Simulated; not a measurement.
# CdS: phonon dispersion

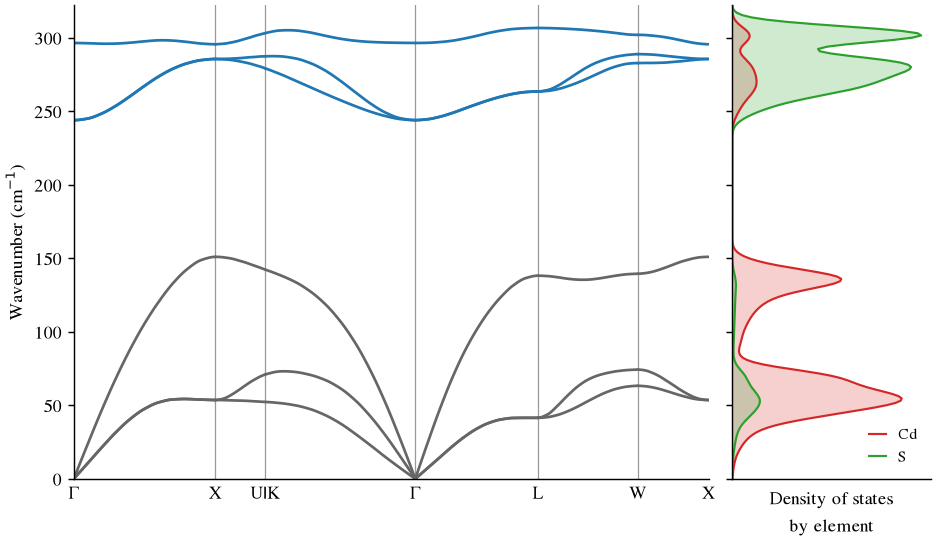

Hawleyite (CdS), cubic, space group F4̄3m (No. 216), a = 5.757 Å. The plot shows phonons computed with LDA by density-functional perturbation theory on 4 × 4 × 4 wavevectors (a plane-wave cutoff of 420 eV and 12 × 12 × 12 k-points), at the computed lattice constants. Acoustic and optical branches have colours of their own. The density of states beside it is slightly smoothed.

With two atoms in the primitive cell there are six branches, three of them acoustic. The top of the dispersion is 307 cm⁻¹, reached at L. A gap from 151 to 244 cm⁻¹ parts the acoustic from the optical branches. Under the gap Cd carries about 90 % of the kinetic energy, over it S carries about 90 %. Half of the modes lie below 151 cm⁻¹. The slopes of the acoustic branches next to Γ give speeds of sound towards X of 1.9 km/s for the two transverse waves and 4.1 km/s for the longitudinal one. With these modes the heat capacity at 300 K is 92 % of the Dulong–Petit value. The zero-point energy comes to 33.5 meV per atom. Close to Γ the long-range electric field of the longitudinal optical vibrations matters: towards X the highest mode starts at 296 cm⁻¹, while without that field no zone-centre mode would lie above 244 cm⁻¹.

```
point              frequencies (cm⁻¹)
    Γ         0.0 (3×), 244 (2×), 296
    X   53.6 (2×), 151, 286 (2×), 296
 U, K  52.3, 71.0, 142, 279, 287, 303
    L   41.5 (2×), 138, 264 (2×), 307
    W  63.3, 74.3, 140, 283, 289, 302
```

Run time: 4.9 min on 4 threads of Arm Neoverse V1, shared host (DFPT phonons, LDA, CdS, 2 atoms, k-mesh 12×12×12, cutoff 420 eV, q-mesh 4×4×4).
